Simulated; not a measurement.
# Electron bands of Li₃Sb

Li₃Sb in the cubic space group Fm3̄m, with a = 6.573 Å. The plot shows bands taken from an LDA calculation by the program (a plane-wave cutoff of 420 eV and 10 × 10 × 10 k-points). Dots are the computed points. Zero is the top of the valence band.

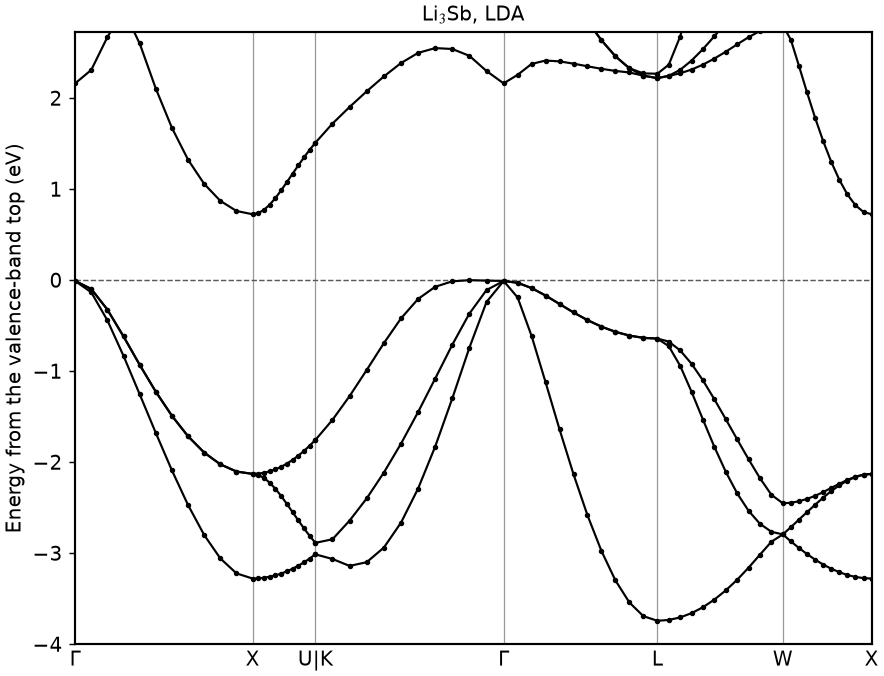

On the lines shown, the highest filled state is between Γ and K (about 18 % of the way from Γ), the lowest empty one at X. That makes an indirect gap of 0.72 eV. Vertical transitions start at 2.17 eV, at Γ. The uppermost set of filled bands, three in number, spans 3.7 eV on these lines. Spin–orbit coupling is left out; with Sb in the crystal it would split and shift some of these bands, gaps included.

Run time: 7 s on 2 threads of Arm Neoverse V1, shared host (SCF, bands and DOS, LDA, Li3Sb, 4 atoms, k-mesh 10×10×10, cutoff 420 eV, dense mesh 14×14×14).
